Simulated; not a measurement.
**Angle-resolved view of bilayer H-MoTe2**

Wanted: the bands by layer, the work function or ionisation potential, and valence spectra of bilayer H-MoTe2.

What experiments report for this system:
- Band energy, valence band top at K minus valence band top at Gamma, bilayer: 0 eV (ARPES (45 eV synchrotron); exfoliated bilayer, measured at 30-40 K; K and Gamma tops degenerate only within experimental resolution; printed as 0 without uncertainty). “Direct Measurement of the Electronic Structure and band gap nature of atomic-layer-thick 2H-MoTe2”, 2020, arxiv:2001.05894.
- Band energy, P1 minus P2 PL peak separation (P1 tentatively interlayer exciton from upper conduction band CB2 at K; compared with splitting of two lowest conduction bands at K): 33.9 meV (photoluminescence, multi-Voigt fit; exfoliated bilayer on PDMS, no applied strain; 300 K; Tentative interlayer exciton assignment; separation of overlapping fitted exciton peaks, not a direct conduction-band splitting; P1 seen only at room temperature). “Strain Induced Indirect-to-Direct Bandgap Transition, Photoluminescence Enhancement, and Linewidth Reduction in Bilayer MoTe2”, 2022, arxiv:2209.11835.
- Spin–orbit splitting, valence band splitting at K, bilayer (SOC plus interlayer coupling): 225 meV (ARPES (45 eV synchrotron), Gaussian fit of EDC; exfoliated bilayer, measured at 30-40 K; splitting combines spin-orbit and interlayer coupling; measured at a different photon energy from the monolayer). “Direct Measurement of the Electronic Structure and band gap nature of atomic-layer-thick 2H-MoTe2”, 2020, arxiv:2001.05894.

Program: an electronic-structure code. Level of theory: DFT, PBE, plane-wave PAW, default files, scalar-relativistic, in the first sound run; inputs show where later runs differ. Results are calculated unless marked as measured.

### 1. The starting structure

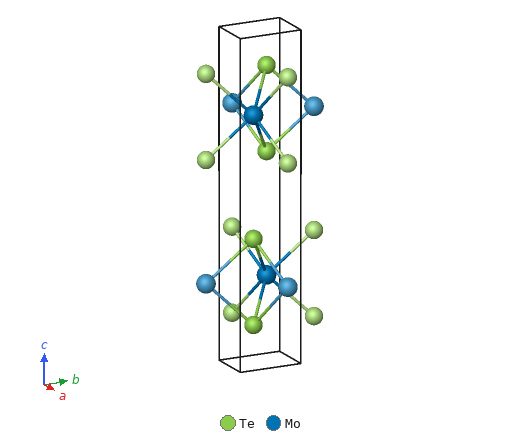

Start, viewed slightly off an axis; tellurium green, molybdenum blue. Some periodic images of atoms are drawn too.

### 2. The crystal that the slab is cut from

The crystal itself, as given and without relaxation, is the reference for what the surface changes.

File input.yaml:

```yaml
crystal:
  lattice:
    - [3.5182, 0.0, 0.0]
    - [-1.7591, 3.0468505756, 0.0]
    - [0.0, 0.0, 13.9736]
  atoms:
    - { symbol: Te, position: [0.6666666667, 0.3333333333, 0.379] }
    - { symbol: Te, position: [0.3333333333, 0.6666666667, 0.879] }
    - { symbol: Te, position: [0.6666666667, 0.3333333333, 0.121] }
    - { symbol: Te, position: [0.3333333333, 0.6666666667, 0.621] }
    - { symbol: Mo, position: [0.6666666667, 0.3333333333, 0.75] }
    - { symbol: Mo, position: [0.3333333333, 0.6666666667, 0.25] }
kpoints:
  mp_grid: { grid: [12, 12, 2] }
scf:
  occupations: { method: fermi_dirac, width: 0.02 }
  n_extra_bands: 12
hamiltonian:
  xc: pbe
  pseudopotentials: { kind: paw }
output:
  forces: true
  stress: true
  efg: { contact_densities: true }
  dos:
    projected: true
    de: 0.05
    e_range: [-30, 12]
    nscf_kmesh: { grid: [12, 12, 4] }
```

Started as:

```
> dft run input.yaml --threads 4 --pin off --max-ram 12288MiB --backend cpu --events-out ev --progress --plain --runs-dir out
```

Numbers of over 12 decimals in the logs are rounded to 6 here.

The log of the run:

```text
scf.n_extra_bands = 12 over 46 filled bands (N_el = 92.0): the run solves 58 bands
Mo, Te: output.efg is read without spin–orbit coupling, which moves field gradients at and beside such atoms by some per cent and up to a factor of two; PAW files take it under magnetization.noncollinear and magnetization.spin_orbit
Engine: dft, aarch64-unknown-linux-gnu
Pseudopotentials: kind: paw
Pseudopotential: Te, paw, valence charge 16, recommended cutoff 420 eV (normal), Te.paw
Pseudopotential: Mo, paw, valence charge 14, recommended cutoff 420 eV (normal), Mo.paw
Functional definition: PBE
  parameter kappa = 0.804
  parameter beta = 0.066725
  exchange = pbe_x(kappa = kappa, mu = beta*pi^2/3)
  correlation = pbe_c(beta = beta)
Crystal: 6 atoms, lattice volume = 149.789 Å³
Basis set: ecut = 420 eV, 2909 PW (Γ), exchange–correlation on 48×48×192 points (8 copies of the dense FFT grid, shifted against one another)
Bands: 58, of which v1, the nominal top of the filled ones, is band 46 counted from 1 (45 counted from 0)
Symmetry: 24 space group operations
Space group: P63/mmc (ITA 194), of the structure as read, at distance tolerance 5.3e-5 Å
k-points: 38 of 288
Non-local potential: Te, projectors of the file, l = 0: 2, l = 1: 2, l = 2: 2, l = 3: 2
Non-local potential: Mo, projectors of the file, l = 0: 3, l = 1: 2, l = 2: 2, l = 3: 1
PAW form: soft (Blöchl's): semilocal exchange-correlation on the pseudo side does not see the compensation charge
PAW one-centre angular grid: Te, 590 points (default); XC on 64 Gauss nodes
PAW one-centre angular grid: Mo, 590 points (default); XC on 64 Gauss nodes
Initial density: superposition of atomic densities (neutral atoms: chi_scale 0, normalization atom), corrected by the library's trained network
Initial wavefunctions: pseudopotential atomic-orbital guess
Functional: x = pbe(κ = 0.804, μ = 0.219515), c = pbe(β = 0.066725)
SCF iter   1: F=—  HF=-37833.382039 eV  |F-HF|=—  |Δ(HF+E_count)|=         —  Δρ=4.19e-3  dr2=8.83e-3  ethr=1.77e-3  ⟨swp⟩=7.4  Hψ=8694  notcnv=0  defer=4
preconditioner: auto → Resta (q_TF=auto, 2.515 Å⁻¹)  ε∞=6.0  [insulator: Δε(μ)=0.767 eV  Ē_g=8.129 eV  σ=0.020 eV  W_gap=1.00  n_scr=52 (ndim 8)  ℏωp=18.2 eV  f_vac=0.021  D(μ)=0.00/eV (n_scr^D=0)  ε∞_Penn≈6.0]
SCF iter   2: F=—  HF=-37833.390251 eV  |F-HF|=—  |Δ(HF+E_count)|=   8.21e-3  Δρ=2.47e-3  dr2=3.15e-3  ethr=9.60e-6  ⟨swp⟩=2.0  Hψ=3506  notcnv=0  defer=180
SCF iter   3: F=—  HF=-37833.394201 eV  |F-HF|=—  |Δ(HF+E_count)|=   3.95e-3  Δρ=1.05e-3  dr2=2.62e-3  ethr=3.42e-6  ⟨swp⟩=2.0  Hψ=2848  notcnv=0  defer=180
SCF iter   4: F=—  HF=-37833.394490 eV  |F-HF|=—  |Δ(HF+E_count)|=   2.89e-4  Δρ=1.17e-4  dr2=1.76e-5  ethr=2.85e-6  ⟨swp⟩=2.0  Hψ=2536  notcnv=0  defer=180
SCF iter   5: F=—  HF=-37833.394568 eV  |F-HF|=—  |Δ(HF+E_count)|=   7.82e-5  Δρ=5.14e-5  dr2=4.32e-6  ethr=1.92e-8  ⟨swp⟩=3.0  Hψ=3914  notcnv=0  defer=180
SCF iter   6: F=—  HF=-37833.394578 eV  |F-HF|=—  |Δ(HF+E_count)|=   9.40e-6  Δρ=1.21e-5  dr2=2.94e-7  ethr=4.70e-9  ⟨swp⟩=2.0  Hψ=2702  notcnv=0  defer=180
SCF iter   7: F=-37833.394578 eV  HF=-37833.394578 eV  |F-HF|=1.17e-8  |Δ(HF+E_count)|=   3.49e-7  Δρ=4.15e-6  dr2=3.51e-8  ethr=1.09e-10  ⟨swp⟩=11.3  Hψ=9204  notcnv=0
SCF 1 converged in 7 iterations: F = -37833.394578 eV  dr2 = 3.51e-8
  greatest PAW one-centre occupation: 0.998 electrons in one spin orbital (limit 2), on the Mo atom at site 5 (counted from 0), in its partial waves of l = 0
NSCF: frozen V_eff on 57 k-points
SCF converged after 7 iterations
Free energy (F): -37833.394578 eV
Harris-Foulkes:  -37833.394578 eV  (|F-HF|=1.17e-8)
Internal energy: -37833.394578 eV  (E = F + TS)
E sigma→0 (E₀):  -37833.394578 eV
Fermi energy:    12.834899 eV
--- Per-component energies (eV) ---
  E_band       = -1144.060616
  E_kinetic    = 1609.781030
  E_local      = -7394.326261  (includes V_loc(G=0)·N_el)
  E_nonlocal   = -952.598868
  E_hartree    = 4140.466078
  E_xc         = -866.129645
  E_vxc        = -877.432906  (∫ρ·V_xc dr)
  E_paw        = -25053.964697  (= ΣΔE_a)
  E_vpaw       = -1810.418249  (= ΣTr[D̂ρ^β])
  E_aug_tail   = -0.000600  (compensation charges beyond the density's cutoff)
  E_ewald      = -9316.621616
  E_smearing   = -0.000000  (= −TS)
  E_closure    = 0.000000  (closes the sum)
  Σ components = -37833.394578   (vs F -37833.394578, Δ=0.00e0)
--- Forces (eV/Å), atoms counted from 1 ---
  atom   1  Te     0.00000000    -0.00000000     0.17462106
  atom   2  Te     0.00000000     0.00000000     0.17462106
  atom   3  Te    -0.00000000    -0.00000000    -0.17462106
  atom   4  Te     0.00000000     0.00000000    -0.17462106
  atom   5  Mo     0.00000000    -0.00000000     0.00000000
  atom   6  Mo     0.00000000     0.00000000     0.00000000
  max |Σ_I F_I| component: 2.78e-17 eV/Å
--- Stress (GPa, compression-positive) ---
        2.702742       0.000000       0.000000
        0.000000       2.702742       0.000000
        0.000000       0.000000       3.381555
  P = ⅓ Tr σ = 2.9290 GPa (29.290 kbar)
--- PAW observables at the nuclei: V_zz in 10²¹ V/m², potentials from the cell's mean, atoms counted from 1 ---
  atom   1  Te V_zz =   -18.659819   η = 0.0000   by run symmetry: allowed
            electrostatic potential = -8651.840502 V   contact ρ = 1468739.223951 e/Å³
  atom   2  Te V_zz =   -18.659819   η = 0.0000   by run symmetry: allowed
            electrostatic potential = -8651.840502 V   contact ρ = 1468739.223951 e/Å³
  atom   3  Te V_zz =   -18.659819   η = 0.0000   by run symmetry: allowed
            electrostatic potential = -8651.840502 V   contact ρ = 1468739.223951 e/Å³
  atom   4  Te V_zz =   -18.659819   η = 0.0000   by run symmetry: allowed
            electrostatic potential = -8651.840502 V   contact ρ = 1468739.223951 e/Å³
  atom   5  Mo V_zz =    -6.761628   η = 0.0000   by run symmetry: allowed
            electrostatic potential = -6354.272597 V   contact ρ = 595242.868324 e/Å³
  atom   6  Mo V_zz =    -6.761628   η = 0.0000   by run symmetry: allowed
            electrostatic potential = -6354.272597 V   contact ρ = 595242.868324 e/Å³
--- Band table (eV; the first three rows and the last of 38) ---
  k-point 0: bands = [... 42 lower, 11.4638, 11.4638, 12.1535, 12.4780, 15.3792, 15.3792, 15.5121, 15.5121, ... 8 higher]
  k-point 1: bands = [... 42 lower, 11.4462, 11.4462, 12.3965, 12.3965, 15.4169, 15.4169, 15.4169, 15.4169, ... 8 higher]
  k-point 2: bands = [... 42 lower, 11.4408, 11.4543, 12.3437, 12.3773, 15.0207, 15.1271, 15.1648, 15.2922, ... 8 higher]
  k-point 37: bands = [... 42 lower, 10.4831, 10.4831, 12.2661, 12.2661, 13.4573, 13.4573, 14.1038, 14.1038, ... 8 higher]
```

Elapsed: 12 s, on 4 threads of Arm Neoverse V1, shared host; peak memory 0.7 GiB.

Reading the cycles: dr2 is the Hartree energy of the density residual (eV), the measure of convergence; HF is the Harris–Foulkes estimate of the energy, which meets the free energy F at convergence.

This step gave:

```yaml
free_energy: -37833.3946 eV
fermi_energy: 12.83 eV
symmetry_operations: 24
pressure: 2.929 GPa
gap_on_the_k_mesh: 0.7600 eV
zero_of_energy: valence-band maximum
share_of_occupied_states_in_no_projected_shell: 0.0109 of the occupied states in the window
```

This run's widths, added to any smearing of the DOS itself: Gaussian 0.35 eV, Lorentzian 0.2 eV plus 0.08 an eV of depth. Intensity against binding energy, zero at the valence-band maximum; values in % of the maximum within 13 eV:

```
binding energy (eV)  21.2 eV  40.8 eV  1486.7 eV  5950 eV
                  0     23.8     24.8       22.3     18.4
                  2     81.2     80.5       83.0     77.8
                  4     40.0     35.3       49.6     57.7
                  6     7.63     6.40       10.7     13.7
                  8     1.50     1.56       3.78     6.46
                 10     3.99     5.57       21.4     42.8
                 12        -     4.37       26.1     54.7
                 14        -    0.720       3.53     7.20
```

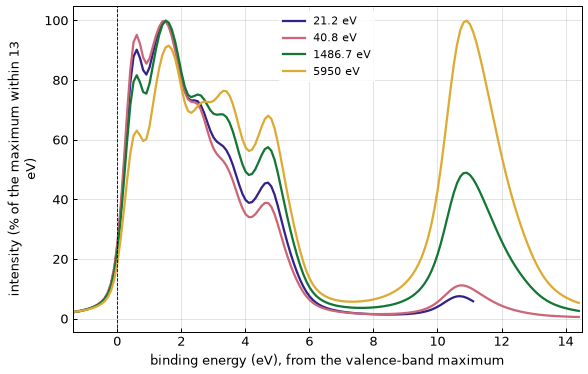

Intensity against binding energy.

Maxima picked by a test of local sharpness, so broad peaks and shoulders can be missing; peaks within 0.45 eV of a curve's cut are left out. Valence peaks, by row:

```
photon energy (eV)  binding energy (eV)  height (% of the maximum within 13 eV)  main shell  its share (%)
              21.2                10.69                                   7.562       Mo 4d          86.26
              21.2                4.688                                   45.72       Mo 4d          55.71
              21.2                1.488                                     100       Mo 4d          75.22
              21.2               0.5876                                   90.36       Mo 4d          82.44
              40.8                10.74                                    11.2       Mo 4d          74.55
              40.8                4.688                                   38.96       Mo 4d          77.81
              40.8                1.488                                     100       Mo 4d          89.48
              40.8               0.5876                                   95.36       Mo 4d          92.93
              1487                10.89                                   49.01       Te 5s          85.67
              1487                4.688                                   57.56       Te 5p          64.37
              1487                2.538                                    75.2       Mo 4d          48.08
              1487                1.538                                     100       Mo 4d          50.77
              1487               0.5876                                   81.75       Mo 4d          61.89
              5950                10.89                                     100       Te 5s          94.71
              5950                4.738                                   68.07       Te 5p           82.8
              5950                3.338                                   76.51       Te 5p          76.03
              5950                1.588                                   91.62       Te 5p          75.85
              5950               0.5876                                   63.14       Te 5p          69.71
```

Recipe: projected DOS times atomic cross section and asymmetry factor (linear light, 54.7° from the polarisation), occupied states only, Fermi edge at 20 K, a Lorentzian width of 0.2 eV growing by 0.08 eV per eV of binding energy, and a resolution of 0.35 eV. Curves are cut 10 eV under the photon energy, above any shell that the free atom's threshold puts out of reach, or at the lower edge of the window: 11.2 eV at 21.2 eV, 14.5 eV at 40.8 eV, 14.5 eV at 1486.7 eV and 14.5 eV at 5950 eV. Matrix elements of the solid and inelastic losses aren't modelled, nor non-dipole terms, which matter above 3 keV.

Share of each shell in the spectrum's area (%), by photon energy:

```
shell  21.2 eV  40.8 eV  1486.7 eV  5950 eV
Te 5s      0.2      1.9       23.4     42.2
Te 5p     28.5     12.1       39.1     47.5
Mo 5s      0.0      0.1        0.9      1.6
Mo 4d     71.2     85.9       36.1      8.5
```

[end of part 1 of 5]

[Logs are printed without paths, hosts, clocks, repeated set-up lines and the standing remarks that a program may print on its own settings, such as how far it seeks lower states.]

[Hosts, paths, dates, database ids (printed as entryN), source tags and the programs' standing remarks are cut or masked in the printed files.]

[Maps of the electrostatic potential energy from the program leave out the sawtooth potential of an applied field or a dipole correction, so their vacuum need not be flat; work functions include it.]
